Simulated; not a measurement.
**Energy of HfO$_{2}$ along a shift of atoms along one path**

System: HfO$_{2}$ (3 atoms in the cell).
Method: DFT PBE, scalar-relativistic, plane waves, PAW, no spin polarisation.

The 8 runs differ only in the geometry, by a shift of atoms along one path in a fixed cell. The shift s is measured from run 5: O3 moves along the Cartesian direction (−0.58, −0.58, −0.58), and O2 with it in fixed proportion. The structure derives from an entry of the Crystallography Open Database.

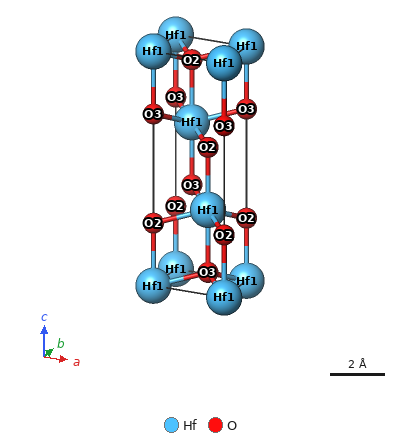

Figure 1. The structure of run 5 (ball-and-stick view of the cell 3 times as large as that of the calculation, set on its symmetry axes, seen slightly off an axis; atoms are numbered from 1 in the order of the input). An atom can appear more than once, as a periodic image.

### Input of run 5
```yaml
crystal:
  lattice:
    - [0.0, 2.5575, 2.5575]
    - [2.5575, 0.0, 2.5575]
    - [2.5575, 2.5575, 0.0]
  atoms:
    - { symbol: Hf, position: [0.0, 0.0, 0.0] }
    - { symbol: O, position: [0.2669310929, 0.2669310929, 0.2669310929] }
    - { symbol: O, position: [0.7330689071, 0.7330689071, 0.7330689071] }
basis:
  ecutwfc: 420
kpoints:
  mp_grid: { grid: [8, 8, 8] }
hamiltonian:
  xc: pbe
scf:
  occupations: { method: gaussian, width: 0.05 }
output:
  forces: true
  stress: true
  eigenvalues: true
```

Command:
```bash
dft run input.yaml --threads 2 --pin off --max-ram 5120MiB --backend cpu --events-out ev --progress --plain --runs-dir out
```

Lattice vectors (Å) and fractional positions of run 5:
```
   0.000000    2.557500    2.557500
   2.557500    0.000000    2.557500
   2.557500    2.557500    0.000000
Hf  0.000000  0.000000  0.000000
O   0.266931  0.266931  0.266931
O   0.733069  0.733069  0.733069
```

Run 2 differs from it as follows:
```diff
-    - { symbol: O, position: [0.2669310929, 0.2669310929, 0.2669310929] }
-    - { symbol: O, position: [0.7330689071, 0.7330689071, 0.7330689071] }
+    - { symbol: O, position: [0.2246033606, 0.2246033606, 0.2246033606] }
+    - { symbol: O, position: [0.7753966394, 0.7753966394, 0.7753966394] }
```

### Results, with one run withheld

```tsv
run	shift s of O3 (Å)	free energy per atom, from the lowest run given (meV)	pressure (GPa)	gap on the mesh (eV)	force along the path (eV/Å)
1	−0.4500	671.84	21.67	3.34	16.070
2	−0.3750	?	?	?	?
3	−0.3000	118.45	2.75	3.74	6.600
4	−0.2250	0.00	−1.25	3.74	2.989
5	0.0000	84.18	1.49	3.75	−4.533
6	0.0750	219.26	5.81	3.60	−6.212
7	0.1125	301.38	8.39	3.46	−6.910
8	0.1500	391.59	11.16	3.29	−7.506
```

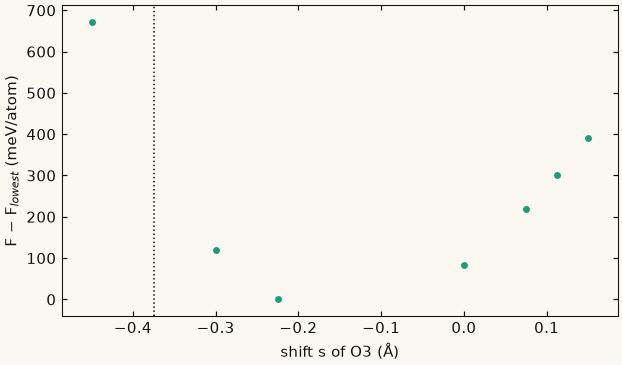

Figure 2. Free energy per atom of the runs given; the dotted line marks run 2.

What should run 2 give?

A cubic polynomial in the coordinate, fitted to the 7 runs given, misses them by at most 2.33 meV per atom. With x = s + 0.0911, it reads F = −20.314 + 685.75 x + 5450.4 x² − 5099.9 x³ (meV per atom). At run 2 it gives 341.00 meV per atom, and the run itself gives 336.02. The slope of the fit gives a force −dF/ds of 10.926 eV/Å along the path (summed over the atoms that move), and the printed forces give 10.934 eV/Å. The fit has its minimum at s = −0.1493 Å. The fit misses that run by 4.98 meV per atom. The gap on the mesh lies between 3.29 eV (run 8) and 3.75 eV (run 5); run 2 has 3.63 eV. These are gaps of this functional on this mesh, which can miss the band edges; they aren't the measured gap.

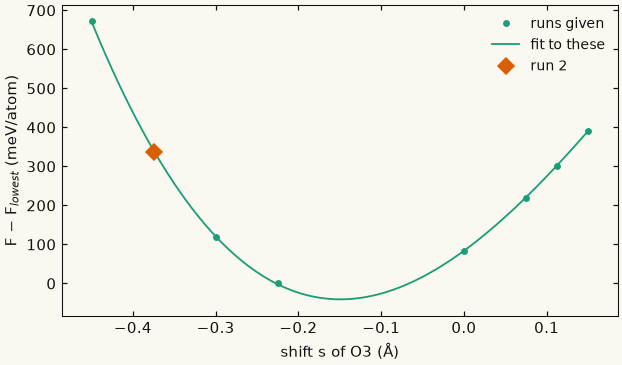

Figure 3. The fit and the withheld run.

### Output, shortened to warnings, some set-up lines, iterations and results (run 2)
```
Basis set: ecut = 420 eV, 645 PW (Γ), exchange–correlation on 50×50×50 points (8 copies of the dense FFT grid, shifted against one another)
Symmetry: 12 space group operations
k-points: 65 of 512
Initial density: superposition of atomic densities (neutral atoms: chi_scale 0, normalization atom), corrected by the library's trained network
[...]
SCF iter   1: F=—  HF=-16860.290154 eV  |F-HF|=—  |Δ(HF+E_count)|=         —  Δρ=3.28e-3  dr2=3.16e-3  ethr=1.77e-3  ⟨swp⟩=4.5  Hψ=5418  notcnv=0
SCF iter   2: F=—  HF=-16860.290995 eV  |F-HF|=—  |Δ(HF+E_count)|=   8.41e-4  Δρ=2.78e-3  dr2=1.89e-3  ethr=8.31e-6  ⟨swp⟩=2.0  Hψ=3284  notcnv=0
SCF iter   3: F=—  HF=-16860.290603 eV  |F-HF|=—  |Δ(HF+E_count)|=   3.92e-4  Δρ=8.26e-4  dr2=5.59e-5  ethr=4.97e-6  ⟨swp⟩=2.0  Hψ=2381  notcnv=0
SCF iter   4: F=—  HF=-16860.290791 eV  |F-HF|=—  |Δ(HF+E_count)|=   1.87e-4  Δρ=1.74e-4  dr2=2.97e-6  ethr=1.47e-7  ⟨swp⟩=2.0  Hψ=2646  notcnv=0
SCF iter   5: F=-16860.290802 eV  HF=-16860.290802 eV  |F-HF|=1.01e-7  |Δ(HF+E_count)|=   1.15e-5  Δρ=2.46e-5  dr2=8.63e-8  ethr=7.82e-9  ⟨swp⟩=2.0  Hψ=2723  notcnv=0
SCF iter   6: F=-16860.290802 eV  HF=-16860.290802 eV  |F-HF|=2.59e-8  |Δ(HF+E_count)|=   1.39e-7  Δρ=6.50e-6  dr2=8.14e-9  ethr=2.27e-10  ⟨swp⟩=3.1  Hψ=6486  notcnv=0
SCF 1 converged in 6 iterations: F = -16860.290802 eV  dr2 = 8.14e-9
SCF converged after 6 iterations
Free energy (F): -16860.290802 eV
Harris-Foulkes:  -16860.290802 eV  (|F-HF|=2.59e-8)
Internal energy: -16860.290802 eV  (E = F + TS)
E sigma→0 (E₀):  -16860.290802 eV
Fermi energy:    17.457559 eV
--- Per-component energies (eV) ---
  E_band       = 34.058952
  E_kinetic    = 773.129448
  E_local      = -5865.290603  (includes V_loc(G=0)·N_el)
  E_nonlocal   = -1146.831241
  E_hartree    = 2686.701723
  E_xc         = -447.941010
  E_vxc        = -455.071807  (∫ρ·V_xc dr)
  E_paw        = -7242.984437  (= ΣΔE_a)
  E_vpaw       = 1354.708563  (= ΣTr[D̂ρ^β])
  E_aug_tail   = 0.004989  (compensation charges beyond the density's cutoff)
  E_ewald      = -5617.079670
  E_smearing   = -0.000000  (= −TS)
  E_closure    = 0.000000  (closes the sum)
  Σ components = -16860.290802   (vs F -16860.290802, Δ=0.00e0)
--- Forces (eV/Å), atoms counted from 1 ---
  atom   1  Hf    -0.00000000    -0.00000000    -0.00000000
  atom   2  O      3.15636002     3.15636002     3.15636002
  atom   3  O     -3.15636002    -3.15636002    -3.15636002
  max |Σ_I F_I| component: 4.44e-16 eV/Å
--- Stress (GPa, compression-positive) ---
       10.147315       9.797240       9.797240
        9.797240      10.147315       9.797240
        9.797240       9.797240      10.147315
  P = ⅓ Tr σ = 10.1473 GPa (101.473 kbar)
```

Notes: Spin–orbit coupling is left out, which matters for Hf.

Run times: 8 timed runs behind this (PBE single point; inputs of 3 atoms) took 0.78 to 0.91 s of wall time each (median 0.84 s), on 2 threads of Intel Xeon 6975P-C (Granite Rapids). The hosts were shared with other jobs. The program was a development build.
